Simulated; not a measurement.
**Run report: VN$_{2}$, geometry relaxation (part 1 of 2)**

- system: VN$_{2}$ (I4/mcm, 6 atoms in the cell)
- method: DFT PBE + D4, scalar-relativistic, plane waves, PAW, no spin polarisation

The structure derives from an entry of the Crystallography Open Database. It belongs to a series of runs on one base structure; here: volume × 1.02.

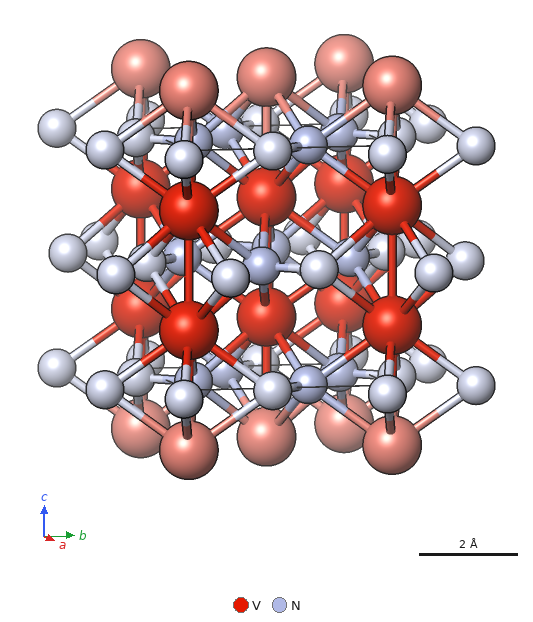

*The input geometry (ball-and-stick view of the cell 2 times as large as that of the calculation, set on its symmetry axes, seen slightly off an axis; neighbours outside the cell are drawn fainter). An atom can appear more than once, as a periodic image.*

Near neighbours in the periodic cell (some may lie outside the picture): V has 8 N at 2.13 Å and 2 V at 2.48 Å; N has 1 N at 1.39 Å and 4 V at 2.13 Å.

## Summary

- outcome: converged
- space group (tolerance 0.01 Å): I4/mcm (140)
- electrons treated: 46
- free energy: −7364.5567 eV
- dispersion energy: −1.8448 eV
- Fermi energy: 17.381 eV
- gap on the k-point mesh: none (metallic)
- pressure: −6.18 GPa
- final volume: 46.01 Å³
- largest force (length of the vector) at the end: 0.001 eV/Å
- final cell: a = 3.929 Å, b = 3.929 Å, c = 3.929 Å, α = 113.63°, β = 113.63°, γ = 101.44°
- hardware: 4 threads of Arm Neoverse V1, 24 GiB of memory available, shared host
- wall time: 10 s (CPU time 39 s)
- peak memory: 0.4 GiB

The run has no spin polarisation, so a magnetic state may lie lower. The cell is under a tension of 6.2 GPa at this level, so it is not at its equilibrium volume.

## Input
```yaml
crystal:
  lattice:
    - [-2.1520493673, 2.1520493673, 2.4837150773]
    - [2.1520493673, -2.1520493673, 2.4837150773]
    - [2.1520493673, 2.1520493673, -2.4837150773]
  atoms:
    - { symbol: V, position: [0.25, 0.25, 0.0] }
    - { symbol: V, position: [0.75, 0.75, 0.0] }
    - { symbol: "N", position: [0.1143128457, 0.6143128457, 0.7286256915] }
    - { symbol: "N", position: [0.6143128457, 0.8856871543, 0.5] }
    - { symbol: "N", position: [0.8856871543, 0.3856871543, 0.2713743085] }
    - { symbol: "N", position: [0.3856871543, 0.1143128457, 0.5] }
basis:
  ecutwfc: 420
  ecutrho_ratio: 4
kpoints:
  mp_grid: { grid: [8, 8, 8] }
hamiltonian:
  xc: pbe
  dispersion: d4
scf:
  occupations: { method: gaussian, width: 0.05 }
output:
  forces: true
  stress: true
  eigenvalues: true
relax:
  f_tol: 0.01
  max_steps: 40
  cell: { stress_tol: 0.1, fix: [volume] }
```

Run as:
```bash
dft run input.yaml --threads 4 --pin off --max-ram 8192MiB --backend cpu --events-out ev --progress --plain --runs-dir out
```

## What the program printed
```
Engine: dft, aarch64-unknown-linux-gnu
Pseudopotentials: kind: paw
Pseudopotential: V, paw, valence charge 13, recommended cutoff 420 eV (normal), V.paw
Pseudopotential: N, paw, valence charge 5, recommended cutoff 420 eV (normal), N.paw
Functional definition: PBE
  parameter kappa = 0.804
  parameter beta = 0.06672455060314922
  exchange = pbe_x(kappa = kappa, mu = beta*pi^2/3)
  correlation = pbe_c(beta = beta)
Crystal: 6 atoms, lattice volume = 46.011 Å³
Basis set: ecut = 420 eV, 873 PW (Γ), exchange–correlation on 54×54×54 points (8 copies of the dense FFT grid, shifted against one another)
Bands: 29, of which v1, the nominal top of the filled ones, is band 23 counted from 1 (22 counted from 0)
Symmetry: 16 space group operations
Space group: I4/mcm (ITA 140), of the structure as read, at distance tolerance 3.6e-5 Å
k-points: 59 of 512
Non-local potential: V, projectors of the file, l = 0: 3, l = 1: 2, l = 2: 3, l = 3: 1
Non-local potential: N, projectors of the file, l = 0: 2, l = 1: 2, l = 2: 1
PAW form: soft (Blöchl's): semilocal exchange-correlation on the pseudo side does not see the compensation charge
PAW one-centre angular grid: V, 590 points (default); XC on 64 Gauss nodes
PAW one-centre angular grid: N, 110 points (default); XC on 64 Gauss nodes
Initial density: superposition of atomic densities (neutral atoms: chi_scale 0, normalization atom), corrected by the library's trained network
Initial wavefunctions: pseudopotential atomic-orbital guess
Functional: x = pbe(κ = 0.804, μ = 0.2195149727645171), c = pbe(β = 0.06672455060314922)
SCF iter   1: F=—  HF=-7364.569225 eV  |F-HF|=—  |Δ(HF+E_count)|=         —  Δρ=1.71e-2  dr2=5.47e-2  ethr=1.77e-3  ⟨swp⟩=5.9  Hψ=6550  notcnv=0
preconditioner: auto → Kerker (q_TF=auto, 2.728 Å⁻¹)  [metal: Δε(μ)=0.023 eV  Ē_g=9.384 eV  σ=0.050 eV  W_gap=0.25  n_scr=14 (ndim 8)  ℏωp=30.0 eV  f_vac=0.000  D(μ)=1.53/eV (n_scr^D=12)]
SCF iter   2: F=—  HF=-7364.557412 eV  |F-HF|=—  |Δ(HF+E_count)|=   1.18e-2  Δρ=8.37e-3  dr2=1.54e-2  ethr=1.19e-4  ⟨swp⟩=1.5  Hψ=2222  notcnv=0  defer=11
SCF iter   3: F=—  HF=-7364.555636 eV  |F-HF|=—  |Δ(HF+E_count)|=   1.78e-3  Δρ=1.50e-3  dr2=7.71e-4  ethr=3.35e-5  ⟨swp⟩=2.9  Hψ=2972  notcnv=0  defer=11
SCF iter   4: F=—  HF=-7364.555596 eV  |F-HF|=—  |Δ(HF+E_count)|=   3.96e-5  Δρ=3.03e-4  dr2=4.43e-5  ethr=1.68e-6  ⟨swp⟩=3.0  Hψ=2850  notcnv=0  defer=11
SCF iter   5: F=—  HF=-7364.555587 eV  |F-HF|=—  |Δ(HF+E_count)|=   9.41e-6  Δρ=9.72e-5  dr2=1.89e-6  ethr=9.64e-8  ⟨swp⟩=3.0  Hψ=2970  notcnv=0  defer=28
SCF iter   6: F=—  HF=-7364.555587 eV  |F-HF|=—  |Δ(HF+E_count)|=   3.63e-7  Δρ=1.83e-5  dr2=1.41e-7  ethr=4.12e-9  ⟨swp⟩=2.7  Hψ=2846  notcnv=0  defer=33
SCF iter   7: F=-7364.555587 eV  HF=-7364.555587 eV  |F-HF|=1.08e-8  |Δ(HF+E_count)|=   1.59e-8  Δρ=7.17e-6  dr2=1.41e-8  ethr=2.17e-10  ⟨swp⟩=7.5  Hψ=6031  notcnv=0
SCF 1 converged in 7 iterations: F = -7364.555587 eV  dr2 = 1.41e-8
  greatest PAW one-centre occupation: 1.000 electrons in one spin orbital (limit 2), on the V atom at site 1 (counted from 0), in its partial waves of l = 0
relax step   1: F+E_penalty+E_count = -7364.55558697 eV  Δ(F+E_penalty+E_count) = +0.000e0 eV  max|allowed force component| = 1.035e-1 eV/Å  Δτ_max = 0.0000 Å  P = -6.573 GPa  Ω = 46.011 Å³  fix = [volume]  reactions: volume -6.573 GPa  (7 SCF iters, dr2 threshold 1.00e-7 eV, accepted)
Initial density: handed on by an earlier stage of this run
Initial wavefunctions: those handed on with the density
iter 1 solved again at ethr=6.20e-8 eV; its pass at ethr=3.10e-3 eV (dr2=2.85e-5 eV) is discarded
SCF iter   1: F=—  HF=-7364.556138 eV  |F-HF|=—  |Δ(HF+E_count)|=         —  Δρ=3.56e-4  dr2=3.18e-5  ethr=6.20e-8  ⟨swp⟩=2.1  Hψ=8630  notcnv=0
preconditioner: auto → Kerker (q_TF=auto, 2.728 Å⁻¹)  [metal: Δε(μ)=0.015 eV  Ē_g=9.385 eV  σ=0.050 eV  W_gap=0.16  n_scr=14 (ndim 8)  ℏωp=30.0 eV  f_vac=0.000  D(μ)=3.05/eV (n_scr^D=26)]
SCF iter   2: F=—  HF=-7364.556129 eV  |F-HF|=—  |Δ(HF+E_count)|=   9.03e-6  Δρ=1.78e-4  dr2=8.08e-6  ethr=6.20e-8  ⟨swp⟩=2.2  Hψ=2622  notcnv=0
iter 3 did not close the SCF: its close was put off for the readings that it lacked (scf_convergence_deferred on its scf_iter line)
SCF iter   3: F=-7364.556127 eV  HF=-7364.556127 eV  |F-HF|=4.73e-8  |Δ(HF+E_count)|=   1.87e-6  Δρ=2.63e-5  dr2=1.44e-7  ethr=1.76e-8  ⟨swp⟩=2.0  Hψ=2543  notcnv=0
iter 4 did not close the SCF: its close was put off for the readings that it lacked (scf_convergence_deferred on its scf_iter line)
SCF iter   4: F=-7364.556127 eV  HF=-7364.556127 eV  |F-HF|=1.08e-8  |Δ(HF+E_count)|=   1.86e-8  Δρ=6.71e-6  dr2=1.60e-8  ethr=3.13e-10  ⟨swp⟩=2.0  Hψ=2581  notcnv=0
iter 5 did not close the SCF: its close was put off for the readings that it lacked (scf_convergence_deferred on its scf_iter line)
SCF iter   5: F=-7364.556127 eV  HF=-7364.556127 eV  |F-HF|=2.56e-10  |Δ(HF+E_count)|=   1.06e-9  Δρ=1.59e-6  dr2=8.77e-10  ethr=3.48e-11  ⟨swp⟩=2.0  Hψ=1947  notcnv=0
SCF iter   6: F=-7364.556127 eV  HF=-7364.556127 eV  |F-HF|=1.55e-11  |Δ(HF+E_count)|=  2.73e-11  Δρ=3.77e-7  dr2=4.79e-11  ethr=1.91e-12  ⟨swp⟩=1.0  Hψ=4373  notcnv=0
SCF 2 converged in 6 iterations: F = -7364.556127 eV  dr2 = 4.79e-11
relax step   2: F+E_penalty+E_count = -7364.55612707 eV  Δ(F+E_penalty+E_count) = -5.401e-4 eV  max|allowed force component| = 7.316e-2 eV/Å  Δτ_max = 0.0009 Å  P = -6.460 GPa  Ω = 46.011 Å³  energy of the carried Pulay correction = +5.561e-16 eV  fix = [volume]  reactions: volume -6.460 GPa  (6 SCF iters, dr2 threshold 6.00e-7 eV, accepted)
iter 1 solved again at ethr=3.30e-7 eV; its pass at ethr=3.10e-3 eV (dr2=1.52e-4 eV) is discarded
SCF iter   1: F=—  HF=-7364.556688 eV  |F-HF|=—  |Δ(HF+E_count)|=         —  Δρ=8.26e-4  dr2=1.70e-4  ethr=3.30e-7  ⟨swp⟩=2.1  Hψ=8665  notcnv=0
preconditioner: auto → Kerker (q_TF=auto, 2.728 Å⁻¹)  [metal: Δε(μ)=0.010 eV  Ē_g=9.400 eV  σ=0.050 eV  W_gap=0.11  n_scr=14 (ndim 8)  ℏωp=30.0 eV  f_vac=0.000  D(μ)=2.94/eV (n_scr^D=26)]
SCF iter   2: F=—  HF=-7364.556651 eV  |F-HF|=—  |Δ(HF+E_count)|=   3.66e-5  Δρ=4.15e-4  dr2=4.28e-5  ethr=3.30e-7  ⟨swp⟩=2.2  Hψ=2618  notcnv=0
SCF iter   3: F=—  HF=-7364.556641 eV  |F-HF|=—  |Δ(HF+E_count)|=   1.01e-5  Δρ=5.79e-5  dr2=6.43e-7  ethr=9.30e-8  ⟨swp⟩=2.0  Hψ=2560  notcnv=0
iter 4 did not close the SCF: its close was put off for the readings that it lacked (scf_convergence_deferred on its scf_iter line)
SCF iter   4: F=-7364.556641 eV  HF=-7364.556641 eV  |F-HF|=5.14e-8  |Δ(HF+E_count)|=   5.36e-8  Δρ=1.49e-5  dr2=7.49e-8  ethr=1.40e-9  ⟨swp⟩=2.0  Hψ=2608  notcnv=0
iter 5 did not close the SCF: its close was put off for the readings that it lacked (scf_convergence_deferred on its scf_iter line)
SCF iter   5: F=-7364.556641 eV  HF=-7364.556641 eV  |F-HF|=8.90e-10  |Δ(HF+E_count)|=   3.63e-9  Δρ=3.43e-6  dr2=3.54e-9  ethr=1.63e-10  ⟨swp⟩=2.1  Hψ=1968  notcnv=0
SCF iter   6: F=-7364.556641 eV  HF=-7364.556641 eV  |F-HF|=6.09e-11  |Δ(HF+E_count)|=  1.70e-10  Δρ=7.83e-7  dr2=1.97e-10  ethr=7.69e-12  ⟨swp⟩=1.1  Hψ=4296  notcnv=0
SCF 3 converged in 6 iterations: F = -7364.556641 eV  dr2 = 1.97e-10
relax step   3: F+E_penalty+E_count = -7364.55664100 eV  Δ(F+E_penalty+E_count) = -5.139e-4 eV  max|allowed force component| = 2.350e-3 eV/Å  Δτ_max = 0.0022 Å  P = -6.186 GPa  Ω = 46.011 Å³  fix = [volume]  reactions: volume -6.186 GPa  (6 SCF iters, dr2 threshold 3.56e-7 eV, accepted)
Initial wavefunctions: pseudopotential atomic-orbital guess (no wavefunctions were taken with the density)
iter 1 solved again at ethr=3.43e-8 eV; its pass at ethr=3.10e-3 eV (dr2=1.58e-5 eV) is discarded
SCF iter   1: F=—  HF=-7364.556669 eV  |F-HF|=—  |Δ(HF+E_count)|=         —  Δρ=8.31e-6  dr2=3.03e-9  ethr=3.43e-8  ⟨swp⟩=3.7  Hψ=11101  notcnv=0
preconditioner: auto → Kerker (q_TF=auto, 2.728 Å⁻¹)  [metal: Δε(μ)=0.012 eV  Ē_g=9.400 eV  σ=0.050 eV  W_gap=0.13  n_scr=14 (ndim 8)  ℏωp=30.0 eV  f_vac=0.000  D(μ)=2.92/eV (n_scr^D=26)]
SCF iter   2: F=—  HF=-7364.556672 eV  |F-HF|=—  |Δ(HF+E_count)|=   2.89e-6  Δρ=4.43e-6  dr2=8.80e-10  ethr=6.58e-12  ⟨swp⟩=3.0  Hψ=3304  notcnv=0
iter 3 did not close the SCF: its close was put off for the readings that it lacked (scf_convergence_deferred on its scf_iter line)
SCF iter   3: F=-7364.556672 eV  HF=-7364.556672 eV  |F-HF|=8.19e-12  |Δ(HF+E_count)|=   4.90e-9  Δρ=3.17e-7  dr2=1.82e-11  ethr=1.91e-12  ⟨swp⟩=2.0  Hψ=2599  notcnv=0
iter 4 did not close the SCF: its close was put off for the readings that it lacked (scf_convergence_deferred on its scf_iter line)
SCF iter   4: F=-7364.556672 eV  HF=-7364.556672 eV  |F-HF|=1.82e-12  |Δ(HF+E_count)|=  1.27e-11  Δρ=1.31e-7  dr2=3.51e-12  ethr=1.00e-12  ⟨swp⟩=1.0  Hψ=1711  notcnv=0
iter 5 did not close the SCF: its close was put off for the readings that it lacked (scf_convergence_deferred on its scf_iter line)
SCF iter   5: F=-7364.556672 eV  HF=-7364.556672 eV  |F-HF|=9.09e-13  |Δ(HF+E_count)|=  9.09e-13  Δρ=2.43e-8  dr2=2.42e-13  ethr=1.00e-12  ⟨swp⟩=1.0  Hψ=1711  notcnv=0
iter 6 did not close the SCF: its close was put off for the readings that it lacked (scf_convergence_deferred on its scf_iter line)
SCF iter   6: F=-7364.556672 eV  HF=-7364.556672 eV  |F-HF|=2.73e-12  |Δ(HF+E_count)|=    0.00e0  Δρ=1.22e-8  dr2=3.90e-14  ethr=1.00e-12  ⟨swp⟩=1.0  Hψ=1711  notcnv=0
SCF iter   7: F=-7364.556672 eV  HF=-7364.556672 eV  |F-HF|=9.09e-13  |Δ(HF+E_count)|=  9.09e-13  Δρ=3.00e-9  dr2=1.80e-15  ethr=1.00e-12  ⟨swp⟩=1.7  Hψ=3736  notcnv=0
SCF 4 converged in 7 iterations: F = -7364.556672 eV  dr2 = 1.80e-15
relax step   4: F+E_penalty+E_count = -7364.55667163 eV  Δ(F+E_penalty+E_count) = -3.063e-5 eV  max|allowed force component| = 2.361e-3 eV/Å  Δτ_max = 0.0000 Å  P = -6.185 GPa  Ω = 46.011 Å³  fix = [volume]  reactions: volume -6.185 GPa  stress off target by 1.04e-1 GPa on what of the cell is left free  SCF on the basis re-selected at this cell (its energy is not comparable with the rows above)  (7 SCF iters)
basis re-selected at this cell: Δ(F+E_penalty+E_count) = -3.063e-5 eV, ΔP = +0.001 GPa vs the last step (what re-selecting the basis moved, of the pressure what is left beyond the Pulay correction that the steps carried, after the strain that the cell walked since its last selection, with what the two solves' SCF thresholds leave and, on support functions, any second-order correction that the steps lacked; it is no measure of the basis error at this ecutwfc). This SCF's stress stands 1.04e-1 GPa from its target on what of the cell is left free (relax.cell.stress_tol is 1.00e-1 GPa) and its largest allowed force component is 2.36e-3 eV/Å (relax.f_tol is 1.00e-2 eV/Å): not within both, so this SCF does not close the relaxation
iter 1 solved again at ethr=7.55e-9 eV; its pass at ethr=3.10e-3 eV (dr2=3.47e-6 eV) is discarded
```
